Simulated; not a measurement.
# Run report: CH₈FNSi₂, molecular dynamics (part 1 of 2)

CH₈FNSi₂, computed with RKS revPBE-d3bjatm/6-31G*.

The geometry comes from this level: PBE0-D4/def2-TZVP. Figures and captions count atoms from 1; the log counts them from 0 in places.

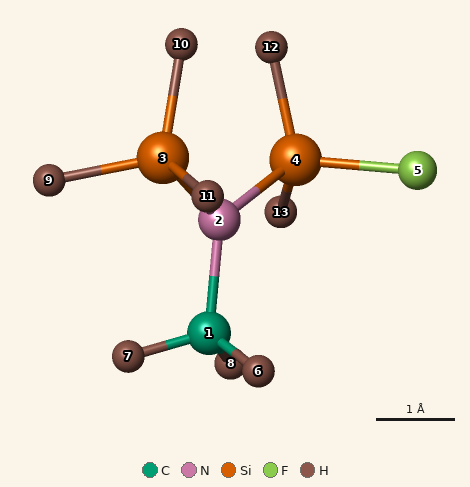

The input geometry (ball-and-stick view, seen at a tilt; atoms are numbered from 1 in the order of the input). Bond lengths as drawn: C–H 1.09 Å, C–N 1.46 Å, F–Si 1.60 Å, H–Si 1.48 to 1.49 Å and N–Si 1.70 to 1.73 Å.

**Input**
```yaml
crystal:
  periodic: [false, false, false]
  atoms:
    - {symbol: C, position_ang: [-1.342361, -0.395046, 0.582617]}
    - {symbol: N, position_ang: [-0.035606, 0.033073, 0.079373]}
    - {symbol: Si, position_ang: [1.268169, -1.086804, 0.308199]}
    - {symbol: Si, position_ang: [0.070343, 1.475978, -0.822731]}
    - {symbol: F, position_ang: [-0.435888, 1.300082, -2.333676]}
    - {symbol: H, position_ang: [-1.782906, -1.181819, -0.038419]}
    - {symbol: H, position_ang: [-1.258873, -0.776025, 1.605579]}
    - {symbol: H, position_ang: [-2.041360, 0.445121, 0.604354]}
    - {symbol: H, position_ang: [1.444663, -1.357216, 1.761421]}
    - {symbol: H, position_ang: [2.499927, -0.490761, -0.262433]}
    - {symbol: H, position_ang: [0.981874, -2.388140, -0.356699]}
    - {symbol: H, position_ang: [1.484500, 1.900291, -0.890152]}
    - {symbol: H, position_ang: [-0.831981, 2.486466, -0.222433]}
basis:
  gaussian: {orbitals: "6-31G*"}
hamiltonian: {xc: {name: revPBE}, dispersion: d3bjatm}
md: {timestep: 0.5 fs, n_steps: 20, ensemble: nve, temperature: 1000, initial_velocities: maxwell_boltzmann, seed: 866}
```

Run as:
```bash
dft run in.yaml --threads 4 --pin off --events-out ev --progress --plain --max-ram 10444MiB
```

**Output**
```
Functional definition: revPBE
  name "revPBE"
  cite "Zhang & Yang, Phys. Rev. Lett. 80, 890 (1998) doi:10.1103/PhysRevLett.80.890"
  cite "Perdew, Burke & Ernzerhof, Phys. Rev. Lett. 77, 3865 (1996) doi:10.1103/PhysRevLett.77.3865"
  parameter kappa = 1.245
  parameter beta = 0.06672455060314922
  exchange = pbe_x(kappa = kappa, mu = beta*pi^2/3)
  correlation = pbe_c(beta = beta)
1243 factors; their error is unknown
mean field evaluation 1: about -21116.8940 eV, gradient 6.5e1 eV
mean field evaluation 2: about -21085.5656 eV, gradient 1.3e2 eV
mean field evaluation 4: about -21125.3469 eV, gradient 1.1e1 eV
mean field evaluation 8: about -21125.5589 eV, gradient 1.5e-1 eV
mean field evaluation 16: about -21125.4575 eV, gradient 1.6e-4 eV
mean field -21125.45746772 eV, -776.3462425893 hartree, gradient 3.7e-5 eV, S^2 0.000000; 0 other end points of the search recorded, 0 dependent functions left out
the calculation of the forces begins
reference -21125.45751737 eV, -776.3462444138 hartree; 29, 29 occupied and 70, 70 virtual orbitals, 1243 factors
md step     0: t =     0.00 fs  T =  1000.0 K  F+E_penalty+E_count = -21126.20389600 eV  E_kin = 1.421860 eV  conserved = -21124.78203601 eV  (28 SCF iters)
these checks for a lower state are left out or cut short: starts, cluster_reference, orbital_swaps, neighbouring_geometries, increment
1243 factors; their error is unknown
mean field -21125.46244177 eV, -776.3464253822 hartree, gradient 2.5e-5 eV, S^2 0.000000; 0 other end points of the search recorded, 0 dependent functions left out
[... from here on the field's lines of each further geometry are left out, up to the last ...]
md step     1: t =     0.50 fs  T =  1002.2 K  F+E_penalty+E_count = -21126.20676647 eV  E_kin = 1.424932 eV  conserved = -21124.78183475 eV  (32 SCF iters, 3 dispersion substeps)
md step     2: t =     1.00 fs  T =   971.9 K  F+E_penalty+E_count = -21126.16300946 eV  E_kin = 1.381892 eV  conserved = -21124.78111727 eV  (32 SCF iters, 3 dispersion substeps)
md step     3: t =     1.50 fs  T =   916.2 K  F+E_penalty+E_count = -21126.08288672 eV  E_kin = 1.302723 eV  conserved = -21124.78016322 eV  (32 SCF iters, 3 dispersion substeps)
md step     4: t =     2.00 fs  T =   845.1 K  F+E_penalty+E_count = -21125.98079796 eV  E_kin = 1.201597 eV  conserved = -21124.77920096 eV  (31 SCF iters, 3 dispersion substeps)
md step     5: t =     2.50 fs  T =   768.9 K  F+E_penalty+E_count = -21125.87164839 eV  E_kin = 1.093269 eV  conserved = -21124.77837917 eV  (32 SCF iters, 3 dispersion substeps)
md step     6: t =     3.00 fs  T =   696.7 K  F+E_penalty+E_count = -21125.76836705 eV  E_kin = 0.990586 eV  conserved = -21124.77778084 eV  (32 SCF iters, 3 dispersion substeps)
md step     7: t =     3.50 fs  T =   635.1 K  F+E_penalty+E_count = -21125.68045215 eV  E_kin = 0.903005 eV  conserved = -21124.77744758 eV  (31 SCF iters, 3 dispersion substeps)
md step     8: t =     4.00 fs  T =   587.8 K  F+E_penalty+E_count = -21125.61320703 eV  E_kin = 0.835808 eV  conserved = -21124.77739911 eV  (31 SCF iters, 3 dispersion substeps)
md step     9: t =     4.50 fs  T =   555.4 K  F+E_penalty+E_count = -21125.56739108 eV  E_kin = 0.789752 eV  conserved = -21124.77763891 eV  (30 SCF iters, 3 dispersion substeps)
md step    10: t =     5.00 fs  T =   535.3 K  F+E_penalty+E_count = -21125.53920777 eV  E_kin = 0.761062 eV  conserved = -21124.77814566 eV  (31 SCF iters, 3 dispersion substeps)
md step    11: t =     5.50 fs  T =   521.8 K  F+E_penalty+E_count = -21125.52077621 eV  E_kin = 0.741931 eV  conserved = -21124.77884557 eV  (31 SCF iters, 3 dispersion substeps)
md step    12: t =     6.00 fs  T =   507.7 K  F+E_penalty+E_count = -21125.50145236 eV  E_kin = 0.721868 eV  conserved = -21124.77958467 eV  (30 SCF iters, 3 dispersion substeps)
md step    13: t =     6.50 fs  T =   485.5 K  F+E_penalty+E_count = -21125.47040064 eV  E_kin = 0.690285 eV  conserved = -21124.78011556 eV  (31 SCF iters, 3 dispersion substeps)
md step    14: t =     7.00 fs  T =   450.4 K  F+E_penalty+E_count = -21125.42051260 eV  E_kin = 0.640373 eV  conserved = -21124.78014008 eV  (31 SCF iters, 3 dispersion substeps)
md step    15: t =     7.50 fs  T =   403.3 K  F+E_penalty+E_count = -21125.35284435 eV  E_kin = 0.573387 eV  conserved = -21124.77945729 eV  (32 SCF iters, 3 dispersion substeps)
md step    16: t =     8.00 fs  T =   352.4 K  F+E_penalty+E_count = -21125.27929153 eV  E_kin = 0.501114 eV  conserved = -21124.77817788 eV  (32 SCF iters, 3 dispersion substeps)
md step    17: t =     8.50 fs  T =   312.0 K  F+E_penalty+E_count = -21125.22042487 eV  E_kin = 0.443590 eV  conserved = -21124.77683476 eV  (29 SCF iters, 3 dispersion substeps)
md step    18: t =     9.00 fs  T =   296.1 K  F+E_penalty+E_count = -21125.19717385 eV  E_kin = 0.421007 eV  conserved = -21124.77616663 eV  (32 SCF iters, 3 dispersion substeps)
md step    19: t =     9.50 fs  T =   311.7 K  F+E_penalty+E_count = -21125.21980558 eV  E_kin = 0.443197 eV  conserved = -21124.77660880 eV  (32 SCF iters, 3 dispersion substeps)
the calculation of the forces begins
reference -21124.55039907 eV, -776.3129084315 hartree; 29, 29 occupied and 70, 70 virtual orbitals, 1243 factors
1243 factors; their error is unknown
mean field evaluation 192: about -21124.5503 eV, gradient 1.2e-2 eV
mean field -21124.55034850 eV, -776.3129065727 hartree, gradient 3.5e-5 eV, S^2 0.000000; 1 other end points of the search recorded, 0 dependent functions left out
the calculation of the forces begins
reference -21124.55039907 eV, -776.3129084315 hartree; 29, 29 occupied and 70, 70 virtual orbitals, 1243 factors
md step    20: t =    10.00 fs  T =   354.2 K  F+E_penalty+E_count = -21125.28155882 eV  E_kin = 0.503625 eV  conserved = -21124.77793409 eV  (29 SCF iters, 3 dispersion substeps)
```

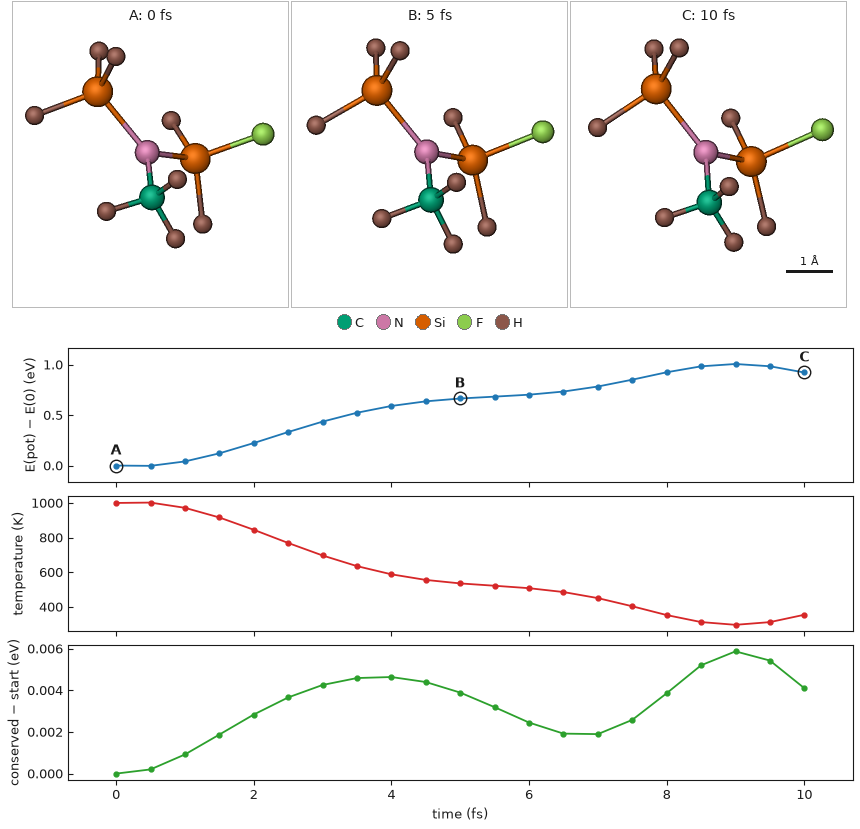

Frames of the molecular dynamics (ball-and-stick, seen at a tilt) above the curves, on which the letters mark them. The trajectory kept here has 21 frames over 10 fs. The temperature starts at 1000 K, ranges from 296 to 1002 K and averages 412 K over the second half. The potential energy ends 0.922 eV above its first value. The conserved quantity stays within 0.0059 eV. After an unweighted best fit of the last frame on the first, the root-mean-square displacement is 0.17 Å, and H9 has moved furthest (0.36 Å).

```
Total energy: -21125.28160940 eV, -776.3397799152 hartree
Atom 0 at    -1.445119    -0.394338     0.663771 Å, force     2.663722     2.115078    -1.325926 eV/Å
Atom 1 at    -0.037464     0.041074     0.066113 Å, force    -2.081075    -1.565260     0.986738 eV/Å
Atom 2 at     1.302310    -1.116869     0.264661 Å, force    -0.598580     1.272706     0.684255 eV/Å
Atom 3 at     0.045629     1.497686    -0.754153 Å, force     0.148775     0.375436    -3.811042 eV/Å
Atom 4 at    -0.375277     1.274187    -2.413289 Å, force     0.178549     0.351688     1.642731 eV/Å
Atom 5 at    -1.879532    -1.211062     0.169689 Å, force    -0.545137    -1.537321    -1.096841 eV/Å
Atom 6 at    -1.283091    -0.591475     1.671794 Å, force     0.369420    -0.791663     2.328278 eV/Å
Atom 7 at    -2.125075     0.441681     0.647869 Å, force    -0.409824     0.759926    -0.371997 eV/Å
Atom 8 at     1.412393    -0.876850     1.781827 Å, force     0.173247    -1.311357    -0.333317 eV/Å
Atom 9 at     2.556017    -0.545929    -0.236815 Å, force     0.441745     0.322402    -0.365362 eV/Å
Atom 10 at     1.101367    -2.365080    -0.559823 Å, force    -0.114047    -0.218867     0.678248 eV/Å
Atom 11 at     1.501864     1.870632    -0.951544 Å, force    -0.299108     0.160011     0.597369 eV/Å
Atom 12 at    -0.942909     2.517272    -0.301662 Å, force     0.072313     0.067221     0.386866 eV/Å
Dipole moment:    -0.111095    -0.298837     0.558522 e Å
```

**Trajectory as extended XYZ (Å, eV, eV/Å), 21 frames, from step=0 to step=20**
```
13
Properties=species:S:1:pos:R:3:forces:R:3 step=0 time_fs=0.0 energy=-21126.20390 temperature=1000.0
C    -1.3424   -0.3950    0.5826   -0.1786  -0.0506   0.0917
N    -0.0356    0.0331    0.0794   -0.0719  -0.0027   0.2234
Si    1.2682   -1.0868    0.3082    0.3448  -0.2676   0.0313
Si    0.0703    1.4760   -0.8227    0.2503   0.5260   0.3222
F    -0.4359    1.3001   -2.3337   -0.3700  -0.1100  -1.1614
H    -1.7829   -1.1818   -0.0384   -0.1493  -0.2770  -0.2208
H    -1.2589   -0.7760    1.6056    0.0163  -0.1297   0.3556
H    -2.0414    0.4451    0.6044   -0.2292   0.2910   0.0073
H     1.4447   -1.3572    1.7614    0.0531  -0.0703   0.2592
H     2.4999   -0.4908   -0.2624    0.2184   0.0864  -0.0915
H     0.9819   -2.3881   -0.3567   -0.0206  -0.2554  -0.1117
H     1.4845    1.9003   -0.8902    0.3045   0.0650   0.0853
H    -0.8320    2.4865   -0.2224   -0.1679   0.1949   0.2093
13
Properties=species:S:1:pos:R:3:forces:R:3 step=1 time_fs=0.5 energy=-21126.20677 temperature=1002.2
C    -1.3478   -0.3950    0.5852   -0.2916  -0.3421   0.3431
N    -0.0331    0.0354    0.0771   -0.4164  -0.2236   0.3837
Si    1.2692   -1.0889    0.3061    0.5089  -0.0511  -0.0994
Si    0.0693    1.4760   -0.8178    0.0884   0.6637  -0.0651
F    -0.4327    1.2987   -2.3379   -0.3153  -0.0912  -0.9334
H    -1.8008   -1.1982   -0.0423    0.1457   0.1816   0.1889
H    -1.2601   -0.7622    1.6349   -0.0174  -0.0192  -0.2976
H    -2.0548    0.4490    0.6174   -0.0223   0.1062  -0.0943
H     1.4411   -1.3177    1.7639    0.0618  -0.1789   0.2861
H     2.5141   -0.4885   -0.2646    0.0256   0.0006  -0.0152
H     0.9885   -2.3831   -0.3753   -0.0229  -0.2660  -0.0392
H     1.4818    1.8954   -0.9021    0.3448   0.0963   0.1364
H    -0.8438    2.4925   -0.2310   -0.0893   0.1237   0.2062
13
Properties=species:S:1:pos:R:3:forces:R:3 step=2 time_fs=1.0 energy=-21126.16301 temperature=971.9
C    -1.3533   -0.3951    0.5879   -0.3894  -0.5387   0.5772
N    -0.0306    0.0378    0.0749   -0.7398  -0.4428   0.5399
Si    1.2702   -1.0910    0.3040    0.6643   0.1435  -0.2014
Si    0.0683    1.4761   -0.8128   -0.0596   0.8142  -0.4436
F    -0.4296    1.2974   -2.3422   -0.2639  -0.0718  -0.7095
H    -1.8184   -1.2142   -0.0458    0.4055   0.5794   0.5374
H    -1.2613   -0.7485    1.6636   -0.0476   0.0515  -0.8711
H    -2.0682    0.4531    0.6302    0.1803  -0.0780  -0.1938
H     1.4377   -1.2785    1.7671    0.0685  -0.2797   0.2862
H     2.5283   -0.4863   -0.2668   -0.1576  -0.0812   0.0556
H     0.9951   -2.3788   -0.3940   -0.0238  -0.2647   0.0370
H     1.4799    1.8908   -0.9138    0.3677   0.1224   0.1866
H    -0.8557    2.4987   -0.2390   -0.0047   0.0460   0.1996
13
Properties=species:S:1:pos:R:3:forces:R:3 step=3 time_fs=1.5 energy=-21126.08289 temperature=916.2
C    -1.3588   -0.3952    0.5906   -0.4567  -0.6418   0.7805
N    -0.0282    0.0400    0.0727   -1.0372  -0.6574   0.6889
Si    1.2713   -1.0931    0.3019    0.8044   0.3165  -0.2703
Si    0.0673    1.4763   -0.8078   -0.1884   0.9713  -0.8112
F    -0.4266    1.2960   -2.3466   -0.2161  -0.0519  -0.4918
H    -1.8350   -1.2287   -0.0480    0.6210   0.9011   0.8138
H    -1.2627   -0.7346    1.6902   -0.0717   0.0825  -1.3409
H    -2.0813    0.4571    0.6426    0.3655  -0.2457  -0.2891
H     1.4345   -1.2401    1.7709    0.0731  -0.3741   0.2585
H     2.5422   -0.4842   -0.2689   -0.3247  -0.1556   0.1182
H     1.0016   -2.3750   -0.4126   -0.0235  -0.2534   0.1160
H     1.4789    1.8865   -0.9250    0.3718   0.1427   0.2360
H    -0.8677    2.5051   -0.2465    0.0824  -0.0342   0.1916
13
Properties=species:S:1:pos:R:3:forces:R:3 step=4 time_fs=2.0 energy=-21125.98080 temperature=845.1
C    -1.3645   -0.3955    0.5935   -0.4851  -0.6662   0.9468
N    -0.0260    0.0422    0.0707   -1.3051  -0.8642   0.8281
Si    1.2725   -1.0951    0.2997    0.9240   0.4699  -0.3056
Si    0.0663    1.4765   -0.8030   -0.2943   1.1282  -1.1658
F    -0.4235    1.2947   -2.3510   -0.1719  -0.0314  -0.2823
H    -1.8502   -1.2412   -0.0482    0.7898   1.1434   1.0176
H    -1.2642   -0.7206    1.7135   -0.0884   0.0792  -1.7009
H    -2.0934    0.4605    0.6543    0.5232  -0.3850  -0.3780
H     1.4314   -1.2025    1.7754    0.0762  -0.4637   0.2047
H     2.5553   -0.4826   -0.2707   -0.4712  -0.2206   0.1710
H     1.0080   -2.3719   -0.4310   -0.0227  -0.2339   0.1963
H     1.4787    1.8825   -0.9357    0.3571   0.1573   0.2845
H    -0.8796    2.5114   -0.2536    0.1684  -0.1130   0.1836
13
Properties=species:S:1:pos:R:3:forces:R:3 step=5 time_fs=2.5 energy=-21125.87165 temperature=768.9
C    -1.3702   -0.3959    0.5967   -0.4707  -0.6297   1.0750
N    -0.0241    0.0442    0.0688   -1.5413  -1.0601   0.9549
Si    1.2738   -1.0971    0.2975    1.0199   0.6067  -0.3093
Si    0.0652    1.4769   -0.7982   -0.3754   1.2784  -1.5053
F    -0.4205    1.2933   -2.3555   -0.1315  -0.0102  -0.0822
H    -1.8634   -1.2508   -0.0460    0.9128   1.3084   1.1528
H    -1.2659   -0.7063    1.7328   -0.0976   0.0481  -1.9544
H    -2.1044    0.4629    0.6651    0.6464  -0.4877  -0.4589
H     1.4285   -1.1661    1.7803    0.0781  -0.5501   0.1288
H     2.5672   -0.4814   -0.2720   -0.5940  -0.2746   0.2130
H     1.0144   -2.3694   -0.4489   -0.0215  -0.2088   0.2764
H     1.4795    1.8789   -0.9457    0.3248   0.1666   0.3321
H    -0.8910    2.5175   -0.2603    0.2500  -0.1871   0.1771
```

The run behind this (13 atoms in its input) needed 26 s of wall time on 4 threads of Arm Neoverse V2. The host was shared, and the program was a development build.
